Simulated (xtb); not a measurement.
# LiCl (SMILES [Li][Cl]): GFN1-xTB

We compute an optimisation with harmonic vibrations of LiCl. 

The results are computed with xtb 6.7.1.

3 further runs of the same task are left out: 2 that didn't finish, 1 set aside as unsound or not needed.

**The experiment to reproduce.**

Huber and Herzberg, Constants of Diatomic Molecules quotes, for the gas: bond length 2.02067 Å; harmonic wavenumber 643.31 cm⁻¹.

The runs below are set against these values where they give the same quantity.

## Step 1: The molecule

LiCl has 2 atoms, charge 0, and is taken as a singlet. SMILES: `[Li][Cl]`. Geometry: optimised at GFN2-xTB. The run starts from this shape.

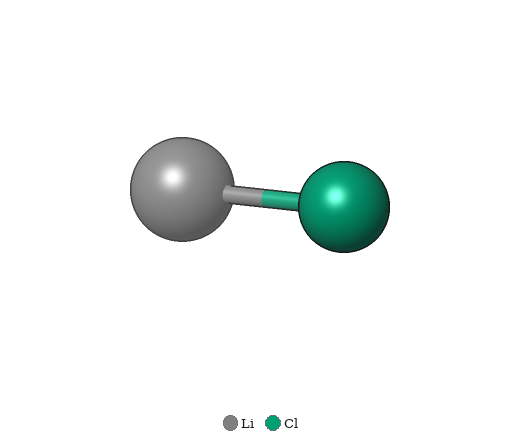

Viewed from a chosen angle; lithium grey, chlorine teal.

## Step 2: An optimisation with harmonic vibrations at GFN1-xTB

Input file xcontrol:

```
$chrg 0
$spin 0
$end
```

Input file geo.gen:

```
2 C
 Li Cl
   1  1      0.84750100     -0.32752600      0.42062600
   2  2     -0.81800100      0.26732600     -0.41652600
```

On the command line:

```bash
xtb geo.gen --ohess normal -I xcontrol --gfn 1 -P 1 > xtb.out 2> xtb.err
```

The log of the run:

```text
* xtb version 6.7.1
[...]
          :  # basis functions                  14          :
[...]
          :  # electrons                         8          :
[...]
          :  Hamiltonian                  GFN1-xTB          :
[...]
          :  net charge                          0          :
          :  unpaired electrons                  0          :
[...]
   *** convergence criteria satisfied after 8 iterations ***
[...]
   *** GEOMETRY OPTIMIZATION CONVERGED AFTER 2 ITERATIONS ***
[...]
   *** convergence criteria satisfied after 3 iterations ***
[...]
         ::                     SUMMARY                     ::
         :::::::::::::::::::::::::::::::::::::::::::::::::::::
         :: total energy              -4.656337342533 Eh    ::
         :: gradient norm              0.000329388181 Eh/a0 ::
         :: HOMO-LUMO gap              5.146524468795 eV    ::
         ::.................................................::
         :: SCC energy                -4.668985984211 Eh    ::
         :: -> electrostatic           0.012780918613 Eh    ::
         :: repulsion energy           0.012877103808 Eh    ::
         :: dispersion energy         -0.000228462131 Eh    ::
         :: halogen bond corr.         0.000000000000 Eh    ::
         :: add. restraining           0.000000000000 Eh    ::
         :: total charge               0.000000000000 e     ::
         :::::::::::::::::::::::::::::::::::::::::::::::::::::
[...]
         4        2.0000           -0.4634228             -12.6104 (HOMO)
         5                         -0.2742915              -7.4639 (LUMO)
[...]
     #   Z sym  total        # sym  WBO       # sym  WBO       # sym  WBO
 ---------------------------------------------------------------------------
     1   3      0.978 --     2      0.978
     2  17      0.978 --     1      0.978
 ---------------------------------------------------------------------------
[...]
         ::                  THERMODYNAMIC                  ::
         :::::::::::::::::::::::::::::::::::::::::::::::::::::
         :: total free energy          -4.675317217967 Eh   ::
         ::.................................................::
         :: total energy               -4.656337342533 Eh   ::
         :: zero point energy           0.001639369308 Eh   ::
         :: G(RRHO) w/o ZPVE           -0.020619244742 Eh   ::
         :: G(RRHO) contrib.           -0.018979875433 Eh   ::
         :::::::::::::::::::::::::::::::::::::::::::::::::::::
[...]
          | TOTAL ENERGY               -4.656337342533 Eh   |
          | TOTAL ENTHALPY             -4.651288303024 Eh   |
          | TOTAL FREE ENERGY          -4.675317217967 Eh   |
          | GRADIENT NORM               0.000329388181 Eh/α |
[...]
```

Standard error:

```text
normal termination of xtb
```

It also wrote vibspectrum:

```text
$vibrational spectrum
#  mode     symmetry     wave number   IR intensity    selection rules
#                         cm**(-1)      (km*mol⁻¹)        IR
     1                       0.00         0.00000          -
     2                       0.00         0.00000          -
     3                       0.00         0.00000          -
     4                       0.00         0.00000          -
     5                       0.00         0.00000          -
     6        a            719.60       153.59196         YES
$end
```

Run time: 0.03 s. Hardware: 1 thread of Arm Neoverse V1, shared host.

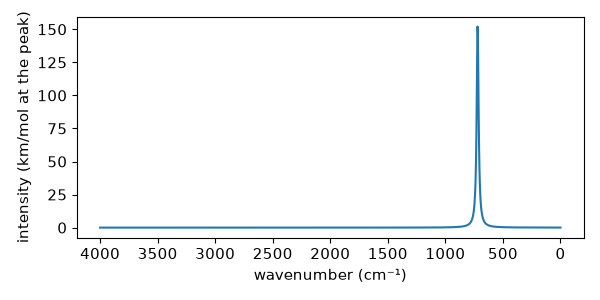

Harmonic infrared spectrum, unscaled, lines broadened by 10 cm⁻¹.

## Step 3: What came out

At GFN1-xTB:

| quantity | value |
| --- | --- |
| total energy at the end | -4.65634 Eh |
| dipole moment | 6.32 D |
| HOMO energy | -12.61 eV |
| LUMO energy | -7.46 eV |
| HOMO–LUMO gap | 5.15 eV |
| bond length | 1.954 Å |
| dispersion energy | -0.60 kJ/mol |
| harmonic wavenumber | 720 cm⁻¹ |
| zero-point energy | 4.3 kJ/mol |

At the final geometry: Bond lengths: Li1–Cl2 1.954 Å. The one mode is real, so the shape is a minimum at this level. The measured bond length is 2.021 Å (Huber and Herzberg, Constants of Diatomic Molecules); the computed value is 0.067 Å (3 %) too low. Experiment gives 643 cm⁻¹ for the harmonic wavenumber (Huber and Herzberg, Constants of Diatomic Molecules), so the computed value is 76 cm⁻¹ (12 %) too high.
